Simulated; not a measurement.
# Al2O3 (Corundum, R-3c): top mode with the field, highest of q along x, y and z against volume, fitted and tested on a withheld row

System: Al2O3 (Corundum, R-3c), 6 O and 4 Al in the cell. From the study “Al2O3 (Corundum, R-3c): zone-centre modes under pressure”.

Method: DFT LDA, scalar-relativistic, plane waves, PAW; PAW set soft_1. Settings shared by all rows: cutoff 420 eV, 6×6×6 k-mesh. These are harmonic frequencies at zero temperature: anharmonic shifts, linewidths and thermal expansion are left out. The PAW files were made for PBE; the program adapts parts of them to the functional of the run, but their partial waves stay those of PBE, an approximation that was not tested in this session. Only the zone centre was solved, so an instability at another wavevector cannot show here.

Each row is one cell with its response, relaxed at fixed volume as far as symmetry leaves anything free; energies are extrapolated to zero smearing, and E0 is that at rest; the axis is the Cartesian z axis of the cell; shape and atoms are relaxed in each cell where symmetry leaves them free.

The table, with one value held back:

| volume (Å³/atom) | top mode with the field, highest of q along x, y and z (cm⁻¹) |
| --- | --- |
| 7.4884 | 1009.3 |
| 7.6548 | 985.4 |
| 7.8212 | 962.6 |
| 7.9876 | 940.6 |
| 8.154 | 919.6 |
| 8.2372 | 909.3 |
| 8.3204 | 899.3 |
| 8.4868 | 879.8 |
| 8.6532 | 861.1 |
| 8.8197 | ? |

Q: Choose a law, fit it, and give the withheld top mode with the field, highest of q along x, y and z (volume = 8.8197 Å³/atom).

**Law.** A mode with a constant Grüneisen parameter γ obeys ln ω = const − γ ln V, a straight line in u = ln(V/8.2372). In symbols, ln ω = c0 + c1 u, with top mode with the field, highest of q along x, y and z in cm⁻¹.

**Fit.** Least squares on 9 rows: the means are -0.019134 for u and 6.83358 for ln ω; the sums about the means are Sxx = 0.01832 and Sxy = -0.0201175. So c1 = Sxy/Sxx = -1.0981 and c0 = 6.83358 − c1 × (-0.019134) = 6.81257.

| volume (Å³/atom) | u | ln ω | computed | fit | computed − fit |
| --- | --- | --- | --- | --- | --- |
| 7.4884 | -0.095305 | 6.9170 | 1009.3 | 1009.51 | -0.21 |
| 7.6548 | -0.073328 | 6.8930 | 985.4 | 985.44 | -0.04 |
| 7.8212 | -0.051822 | 6.8696 | 962.6 | 962.44 | 0.16 |
| 7.9876 | -0.03077 | 6.8465 | 940.6 | 940.45 | 0.15 |
| 8.154 | -0.010152 | 6.8239 | 919.6 | 919.40 | 0.20 |
| 8.2372 | 0 | 6.8127 | 909.3 | 909.20 | 0.10 |
| 8.3204 | 0.01005 | 6.8016 | 899.3 | 899.23 | 0.07 |
| 8.4868 | 0.029852 | 6.7797 | 879.8 | 879.88 | -0.08 |
| 8.6532 | 0.049269 | 6.7582 | 861.1 | 861.32 | -0.22 |

The slope gives γ = −c1 = 1.1: the frequency falls as the cell expands.

**Prediction.** At volume = 8.8197 Å³/atom, u = 0.068327, the fit gives ln ω = 6.7375, so the law predicts 843.48 cm⁻¹. The computed value is 842.9 cm⁻¹, 0.58 below the prediction (0.1 % of it). The row lies beyond the fitted rows, so this is an extrapolation.

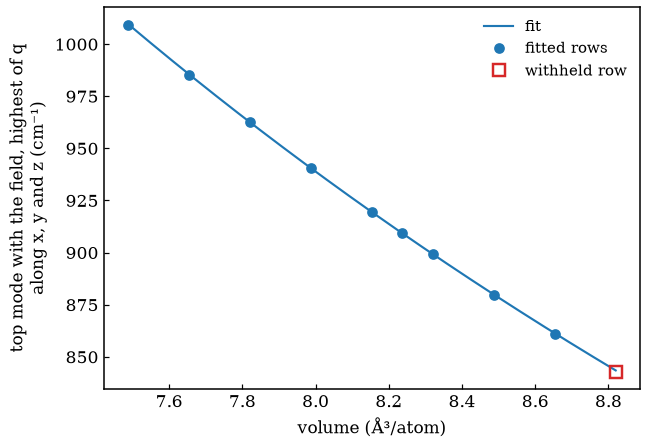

The rows, the fitted law and the withheld row.

Measured cost of this study's runs, whether or not they are used above (LDA, Al2O3, 10 atoms, k-mesh 6×6×6, cutoff 420 eV), all on 8 threads of Arm Neoverse N1, shared host:

| run | runs | wall time |
| --- | --- | --- |
| cell relaxation | 11 | 3.4 to 12 s each |
| DFPT phonons | 10 | 71 to 79 s each |

[Hosts, paths, dates, database ids (printed as entryN), source tags and the programs' standing remarks are cut or masked in the printed files.]
